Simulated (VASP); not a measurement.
# MgTe: electron bands by LDA, PBE and r²SCAN

MgTe in the hexagonal space group P6₃mc, a = 4.520 Å and c = 7.330 Å. The same cell and path were run with LDA, PBE and r²SCAN in VASP. Each set has its zero at its own valence-band top.

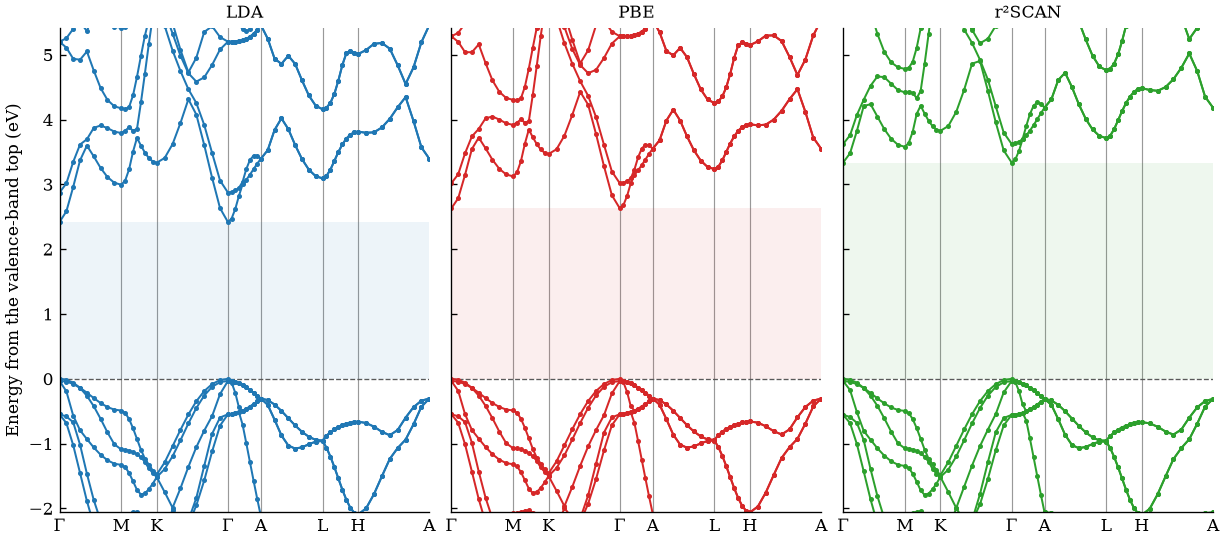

```
functional  gap on the path (eV)  smallest vertical gap (eV)  valence top  conduction bottom
       LDA                  2.42                        2.42            Γ                  Γ
       PBE                  2.63                        2.63            Γ                  Γ
    r²SCAN                  3.34                        3.34            Γ                  Γ
```

r²SCAN gives the widest gap on this path, 3.34 eV, and LDA the narrowest, 2.42 eV: 0.92 eV apart. Both band edges stay at the same points. The run leaves out spin–orbit coupling, which for Te splits and shifts bands noticeably.

Unless a measurement is named, the values are calculated.

What the underlying runs cost (VASP, SCF and bands, MgTe, 4 atoms, k-mesh 6×6×4, cutoff 350 eV), all on 8 MPI ranks of Intel Xeon Platinum 8488C (Sapphire Rapids), shared host:

| level | wall time |
| --- | --- |
| LDA | 14 s |
| PBE | 15 s |
| r2SCAN | 40 s |
